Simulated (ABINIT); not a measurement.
## What self-consistency adds to GW gaps

How far do iterated schemes move the gap beyond G0W0, and is the step the same for all crystals?

Gaps and energies not marked as measured are computed: ABINIT 10.8.3, plane waves, norm-conserving files.

In doubt: a PseudoDojo file used here is known to give poor structures and forces (in some of the runs), which bears on pressures, cells, forces and phonons.

**1. Method**

Loops that did not settle are left out of this table. Each loop was run until the gap settled to 0.01 to 0.02 eV. evGW0 updates the levels in G alone, evGW those in G and W, QSGW levels and orbitals. Where a scheme ran at other bands or cutoff, its change from its own G0W0 step is added to the G0W0 column.

One of the inputs, for ZnWO4 (P2/c):

```
acell 3*1.0 Angstrom
rprim 
  4.698600000000 0.000000000000 0.000000000000
  0.000000000000 5.729300000000 0.000000000000
  -0.052988409000 0.000000000000 4.936415614400
ntypat 3
znucl 30 74 8
natom 12
typat 1 1 2 2 3 3 3 3 3 3 3 3
xred 
  0.500000000000 0.684000000000 0.250000000000
  0.500000000000 0.316000000000 0.750000000000
  0.000000000000 0.182580000000 0.250000000000
  0.000000000000 0.817420000000 0.750000000000
  0.216900000000 0.105100000000 0.936300000000
  0.783100000000 0.105100000000 0.563700000000
  0.783100000000 0.894900000000 0.063700000000
  0.216900000000 0.894900000000 0.436300000000
  0.256500000000 0.377700000000 0.399600000000
  0.743500000000 0.377700000000 0.100400000000
  0.743500000000 0.622300000000 0.600400000000
  0.256500000000 0.622300000000 0.899600000000
pp_dirpath "pseudos"
pseudos "Zn.upf, W.upf, O.upf"
ecut 36
ngkpt 2 2 2
nshiftk 1
shiftk 0 0 0
kptopt 1
chksymbreak 0
istwfk *1
occopt 1
irdwfk 1
optdriver 4
nband 146
gwcalctyp 0
ecutsigx 36
symsigma 1
nkptgw 2
kptgw 
  0.0000000000 0.5000000000 0.0000000000
  0.0000000000 0.0000000000 0.0000000000
bdgw 
  57 60
  57 60
ecuteps 3.9
irdscr 1
ppmodel 1
indata_prefix "in"
outdata_prefix "out"
tmpdata_prefix "tmp"
```

**2. The crystals**

| crystal | space group | atoms | Å³/atom | start | mesh | bands | screening cutoff (eV) |
| --- | --- | --- | --- | --- | --- | --- | --- |
| ZnWO4 (P2/c) | P2/c | 12 | 11.1 | LDA | 2×2×2 | 146 | 106.1 |
| SiC (Moissanite) | P6_3mc | 12 | 10.4 | PBE | 6×6×1 | 175 | 130.6 |
| ZnS2 (Pa-3) | Pa-3 | 12 | 17.5 | LDA | 2×2×2 | 258 | 106.1 |
| LiNbO3 (R3c) | R3c | 10 | 10.6 | PBE | 4×4×4 | 233 | 130.6 |
| Cs2SnI6 (Fm-3m) | Fm-3m | 9 | 43.7 | PBE | 2×2×2 | 308 | 89.8 |
| CsCu2I3 (Cmcm) | Cmcm | 12 | 35.3 | LDA | 1×1×2 | 348 | 106.1 |
| AlCl3 (C2/m) | C2/m | 8 | 22.1 | PBEsol | 2×2×2 | 239 | 130.6 |

**3. Gaps on the mesh**

In eV.

| crystal | start | G0W0 | evGW0 |
| --- | --- | --- | --- |
| ZnWO4 (P2/c) | 2.88 | 4.86 | 5.13 |
| SiC (Moissanite) | 2.02 | 2.61 | 2.71 |
| ZnS2 (Pa-3) | 1.64 | 2.67 | 2.82 |
| LiNbO3 (R3c) | 3.62 | 5.08 | 5.32 |
| Cs2SnI6 (Fm-3m) | 0.17 | 1.35 | 1.50 |
| CsCu2I3 (Cmcm) | 1.75 | 2.93 | 3.14 |
| AlCl3 (C2/m) | 5.15 | 7.84 | 8.16 |

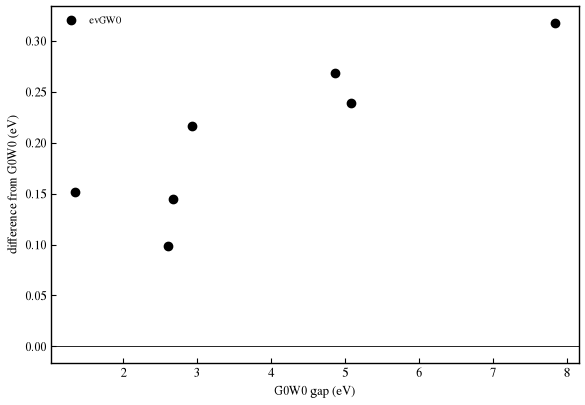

Each treatment against G0W0.

**4. Differences**

| treatment | crystals | mean change from G0W0 (eV) | least | most | mean change (% of the gap) |
| --- | --- | --- | --- | --- | --- |
| evGW0 | 7 | +0.21 | +0.10 | +0.32 | +6 |

**5. Results**

```
crystals     : 7
against G0W0 : evGW0, +0.21 eV on average
```

In words: Against G0W0 the mean changes are +0.21 eV (evGW0). With W fixed, the step comes from the poles of G moving away from the gap. Relative to its gap, Cs2SnI6 (Fm-3m) responds most to evGW0: +0.15 eV on 1.35 eV. For evGW0 the change grows with the gap (correlation 0.87). Vertex terms are left out. For CsCu2I3 and ZnWO4: a d shell, filled or nearly so, lies near the gap. One-shot GW converges very slowly in bands there, not always from below, and on a semilocal start the gap tends to come out low; starts rich in exact exchange can overshoot instead. For Cs2SnI6, CsCu2I3, LiNbO3 and ZnWO4: the many-body steps are scalar-relativistic: spin-orbit coupling is not in them.

Wall times in the study that this comes from, which may hold more runs than are used here (ABINIT), on shared hosts:

| run | level | formula | atoms | k-mesh | cutoff | bands | screening cutoff | frequencies | hardware | runs | wall time |
| --- | --- | --- | --- | --- | --- | --- | --- | --- | --- | --- | --- |
| SCF | PBEsol | AlCl3 | 8 | 4×4×4 | 25 Ha | – | – | – | 8 MPI ranks of Arm Neoverse V2 | 1 | 49 s |
| bands | PBEsol | AlCl3 | 8 | – | 25 Ha | – | – | – | 8 MPI ranks of Arm Neoverse V2 | 1 | 37 s |
| states at fixed density | PBEsol | AlCl3 | 8 | 2×2×2 | 25 Ha | 261 | – | – | 6 MPI ranks of Arm Neoverse V2 | 1 | 2.4 min |
| screening | PBEsol | AlCl3 | 8 | 2×2×2 | 25 Ha | 239 | 4.8 Ha | plasmon pole | 8 MPI ranks of Arm Neoverse V2 | 1 | 94 s |
| G0W0 self-energy | PBEsol | AlCl3 | 8 | 2×2×2 | 25 Ha | 239 | 4.8 Ha | plasmon pole | 8 MPI ranks of Arm Neoverse V2 | 1 | 41 s |
| evGW0 self-energy, one cycle | PBEsol | AlCl3 | 8 | 2×2×2 | 25 Ha | 239 | 4.8 Ha | plasmon pole | 8 MPI ranks of Arm Neoverse V2 | 4 | 8.8 to 9.8 min each |
| screening, one cycle | PBEsol | AlCl3 | 8 | 2×2×2 | 25 Ha | 239 | 4.8 Ha | plasmon pole | 8 MPI ranks of Arm Neoverse V2 | 4 | 44 to 55 s each |
| evGW self-energy, one cycle | PBEsol | AlCl3 | 8 | 2×2×2 | 25 Ha | 239 | 4.8 Ha | plasmon pole | 8 MPI ranks of Arm Neoverse V2 | 1 | 9.1 min |
| SCF | LDA | CsCu2I3 | 12 | 4×4×4 | 38 Ha | – | – | – | 32 MPI ranks of AMD EPYC 7R43 (Zen 3) | 1 | 16 min |
| bands | LDA | CsCu2I3 | 12 | – | 38 Ha | – | – | – | 32 MPI ranks of AMD EPYC 7R43 (Zen 3) | 1 | 11 min |
| states at fixed density | LDA | CsCu2I3 | 12 | 1×1×2 | 38 Ha | 382 | – | – | 32 MPI ranks of AMD EPYC 7R43 (Zen 3) | 1 | 22 min |
| screening | LDA | CsCu2I3 | 12 | 1×1×2 | 38 Ha | 348 | 3.9 Ha | plasmon pole | 32 MPI ranks of AMD EPYC 7R43 (Zen 3) | 1 | 4.3 min |
| G0W0 self-energy | LDA | CsCu2I3 | 12 | 1×1×2 | 38 Ha | 348 | 3.9 Ha | plasmon pole | 32 MPI ranks of AMD EPYC 7R43 (Zen 3) | 1 | 16 s |
| evGW0 self-energy, one cycle | LDA | CsCu2I3 | 12 | 1×1×2 | 38 Ha | 348 | 3.9 Ha | plasmon pole | 32 MPI ranks of AMD EPYC 7R43 (Zen 3) | 3 | 4.1 to 4.3 min each |
| screening, one cycle | LDA | CsCu2I3 | 12 | 1×1×2 | 38 Ha | 348 | 3.9 Ha | plasmon pole | 32 MPI ranks of AMD EPYC 7R43 (Zen 3) | 6 | 36 s to 3.6 min each |
| evGW self-energy, one cycle | LDA | CsCu2I3 | 12 | 1×1×2 | 38 Ha | 348 | 3.9 Ha | plasmon pole | 32 MPI ranks of AMD EPYC 7R43 (Zen 3) | 2 | 4.7 to 4.8 min each |
| SCF | PBE | Cs2SnI6 | 9 | 4×4×4 | 38 Ha | – | – | – | 8 MPI ranks of Arm Neoverse V1 | 1 | 7 min |
| states at fixed density | PBE | Cs2SnI6 | 9 | 2×2×2 | 38 Ha | 338 | – | – | 3 MPI ranks × 2 threads of Arm Neoverse V1 | 1 | 11 min |
| screening | PBE | Cs2SnI6 | 9 | 2×2×2 | 38 Ha | 308 | 3.3 Ha | plasmon pole | 8 MPI ranks of Arm Neoverse V1 | 1 | 11 min |
| G0W0 self-energy | PBE | Cs2SnI6 | 9 | 2×2×2 | 38 Ha | 308 | 3.3 Ha | plasmon pole | 8 MPI ranks of Arm Neoverse V1 | 1 | 36 s |
| evGW0 self-energy, one cycle | PBE | Cs2SnI6 | 9 | 2×2×2 | 38 Ha | 308 | 3.3 Ha | plasmon pole | 8 MPI ranks of Arm Neoverse V1 | 4 | 8.4 min each |
| SCF | PBE | LiNbO3 | 10 | 6×6×6 | 37 Ha | – | – | – | 32 MPI ranks of Arm Neoverse V2 | 1 | 39 s |
| bands | PBE | LiNbO3 | 10 | – | 37 Ha | – | – | – | 32 MPI ranks of Arm Neoverse V2 | 1 | 17 s |
| states at fixed density | PBE | LiNbO3 | 10 | 4×4×4 | 37 Ha | 255 | – | – | 32 MPI ranks of Arm Neoverse V2 | 1 | 2.4 min |
| screening | PBE | LiNbO3 | 10 | 4×4×4 | 37 Ha | 233 | 4.8 Ha | plasmon pole | 32 MPI ranks of Arm Neoverse V2 | 1 | 4.9 min |
| G0W0 self-energy | PBE | LiNbO3 | 10 | 4×4×4 | 37 Ha | 233 | 4.8 Ha | plasmon pole | 32 MPI ranks of Arm Neoverse V2 | 1 | 24 s |
| evGW0 self-energy, one cycle | PBE | LiNbO3 | 10 | 4×4×4 | 37 Ha | 233 | 4.8 Ha | plasmon pole | 32 MPI ranks of Arm Neoverse V2 | 3 | 13 to 16 min each |
| screening, one cycle | PBE | LiNbO3 | 10 | 4×4×4 | 37 Ha | 233 | 4.8 Ha | plasmon pole | 32 MPI ranks of Arm Neoverse V2 | 4 | 62 s to 4.6 min each |
| evGW self-energy, one cycle | PBE | LiNbO3 | 10 | 4×4×4 | 37 Ha | 233 | 4.8 Ha | plasmon pole | 32 MPI ranks of Arm Neoverse V2 | 1 | 14 min |
| SCF | LDA | ZnS2 | 12 | 4×4×4 | 30 Ha | – | – | – | 4 MPI ranks of Intel Xeon Platinum 8488C (Sapphire Rapids) | 1 | 3.2 min |
| bands | LDA | ZnS2 | 12 | – | 30 Ha | – | – | – | 4 MPI ranks of Intel Xeon Platinum 8488C (Sapphire Rapids) | 1 | 2.9 min |
| states at fixed density | LDA | ZnS2 | 12 | 2×2×2 | 30 Ha | 282 | – | – | 4 MPI ranks of Intel Xeon Platinum 8488C (Sapphire Rapids) | 1 | 3.3 min |
| screening | LDA | ZnS2 | 12 | 2×2×2 | 30 Ha | 258 | 3.9 Ha | plasmon pole | 4 MPI ranks of Intel Xeon Platinum 8488C (Sapphire Rapids) | 1 | 5.4 min |
| G0W0 self-energy | LDA | ZnS2 | 12 | 2×2×2 | 30 Ha | 258 | 3.9 Ha | plasmon pole | 4 MPI ranks of Intel Xeon Platinum 8488C (Sapphire Rapids) | 1 | 14 s |
| evGW0 self-energy, one cycle | LDA | ZnS2 | 12 | 2×2×2 | 30 Ha | 258 | 3.9 Ha | plasmon pole | 4 MPI ranks of Intel Xeon Platinum 8488C (Sapphire Rapids) | 4 | 16 min each |
| screening, one cycle | LDA | ZnS2 | 12 | 2×2×2 | 30 Ha | 258 | 3.9 Ha | plasmon pole | 4 MPI ranks of Intel Xeon Platinum 8488C (Sapphire Rapids) | 4 | 82 s to 4.5 min each |
| evGW self-energy, one cycle | LDA | ZnS2 | 12 | 2×2×2 | 30 Ha | 258 | 3.9 Ha | plasmon pole | 4 MPI ranks of Intel Xeon Platinum 8488C (Sapphire Rapids) | 1 | 16 min |
| SCF | PBE | SiC | 12 | 6×6×2 | 37 Ha | – | – | – | 8 MPI ranks of Arm Neoverse V2 | 1 | 31 s |
| bands | PBE | SiC | 12 | – | 37 Ha | – | – | – | 8 MPI ranks of Arm Neoverse V2 | 1 | 36 s |
| states at fixed density | PBE | SiC | 12 | 6×6×1 | 37 Ha | 191 | – | – | 8 MPI ranks of Arm Neoverse V2 | 1 | 79 s |
| screening | PBE | SiC | 12 | 6×6×1 | 37 Ha | 175 | 4.8 Ha | plasmon pole | 8 MPI ranks of Arm Neoverse V2 | 1 | 1.8 min |
| G0W0 self-energy | PBE | SiC | 12 | 6×6×1 | 37 Ha | 175 | 4.8 Ha | plasmon pole | 8 MPI ranks of Arm Neoverse V2 | 1 | 17 s |
| evGW0 self-energy, one cycle | PBE | SiC | 12 | 6×6×1 | 37 Ha | 175 | 4.8 Ha | plasmon pole | 8 MPI ranks of Arm Neoverse V2 | 3 | 12 to 13 min each |
| screening, one cycle | PBE | SiC | 12 | 6×6×1 | 37 Ha | 175 | 4.8 Ha | plasmon pole | 8 MPI ranks of Arm Neoverse V2 | 4 | 37 to 52 s each |
| evGW self-energy, one cycle | PBE | SiC | 12 | 6×6×1 | 37 Ha | 175 | 4.8 Ha | plasmon pole | 8 MPI ranks of Arm Neoverse V2 | 1 | 12 min |
| SCF | LDA | ZnWO4 | 12 | 4×4×4 | 36 Ha | – | – | – | 4 MPI ranks of Intel Xeon Platinum 8124M at 3.00GHz (Skylake/Cascade Lake) | 1 | 14 min |
| bands | LDA | ZnWO4 | 12 | – | 36 Ha | – | – | – | 4 MPI ranks of Intel Xeon Platinum 8124M at 3.00GHz (Skylake/Cascade Lake) | 1 | 6.9 min |
| states at fixed density | LDA | ZnWO4 | 12 | 2×2×2 | 36 Ha | 160 | – | – | 4 MPI ranks of Intel Xeon Platinum 8124M at 3.00GHz (Skylake/Cascade Lake) | 1 | 3.9 min |
| screening | LDA | ZnWO4 | 12 | 2×2×2 | 36 Ha | 146 | 3.9 Ha | plasmon pole | 4 MPI ranks of Intel Xeon Platinum 8124M at 3.00GHz (Skylake/Cascade Lake) | 1 | 6.7 min |
| G0W0 self-energy | LDA | ZnWO4 | 12 | 2×2×2 | 36 Ha | 146 | 3.9 Ha | plasmon pole | 4 MPI ranks of Intel Xeon Platinum 8124M at 3.00GHz (Skylake/Cascade Lake) | 1 | 35 s |
| evGW0 self-energy, one cycle | LDA | ZnWO4 | 12 | 2×2×2 | 36 Ha | 146 | 3.9 Ha | plasmon pole | 4 MPI ranks of Intel Xeon Platinum 8124M at 3.00GHz (Skylake/Cascade Lake) | 3 | 14 to 20 min each |
| screening, one cycle | LDA | ZnWO4 | 12 | 2×2×2 | 36 Ha | 146 | 3.9 Ha | plasmon pole | 4 MPI ranks of Intel Xeon Platinum 8124M at 3.00GHz (Skylake/Cascade Lake) | 4 | 75 s to 2.8 min each |
| evGW self-energy, one cycle | LDA | ZnWO4 | 12 | 2×2×2 | 36 Ha | 146 | 3.9 Ha | plasmon pole | 4 MPI ranks of Intel Xeon Platinum 8124M at 3.00GHz (Skylake/Cascade Lake) | 1 | 14 min |

Each time is that of one step. Some steps read the files of earlier runs, which need not all be listed here.

[Logs are printed without paths, hosts, clocks, repeated set-up lines and the standing remarks that a program may print on its own settings, such as how far it seeks lower states.]

[Left out beforehand: crystals with runaway screening, known faults of the files or negative or very small gaps, and measured values struck by readers.]

[Hosts, paths, dates, database ids (printed as entryN), source tags and the programs' standing remarks are cut or masked in the printed files.]
